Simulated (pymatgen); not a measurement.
# Rb₂KInF₆: X-ray and neutron lines compared

Rb₂KInF₆, cubic, space group Fm3̄m (No. 225), a = 9.091 Å. Both patterns were computed from this one structure by kinematic theory, for Cu Kα₁ radiation (1.5406 Å) and neutrons of 1.1545 Å (nuclear scattering alone). The axis d doesn’t depend on the wavelength, so lines of the same planes stand at the same place.

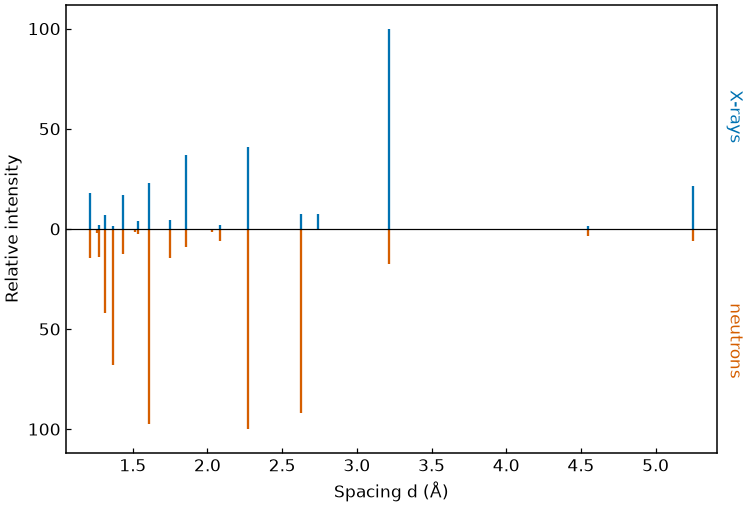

In the range that both cover, (220) (d = 3.214 Å) is the strongest line with X-rays and (400) (d = 2.273 Å) with neutrons. (222) goes from 7 % with X-rays to 92 % with neutrons. (220) goes from 100 % with X-rays to 18 % with neutrons. X-rays scatter from electrons, so In with 49 of them outweighs F with 9, and the atoms' scattering falls off towards small d. Neutrons scatter from nuclei, without such a fall-off, and with scattering lengths that have nothing to do with the number of electrons: 4.1 fm for In, 7.1 fm for Rb, 3.7 fm for K and 5.7 fm for F. The X-ray pattern was computed with B factors of 0.6 to 1.0 Å², the neutron pattern with the atoms at rest. Both patterns are scaled to their strongest line in the range shown; lines under about 1 % are missing.

Run times and hardware (pymatgen, KRb2InF6), all on 1 thread of AMD EPYC 7R43 (Zen 3), shared host:

| run | wall time |
| --- | --- |
| X-ray powder pattern | 2.3 s |
| neutron powder pattern | 2.2 s |
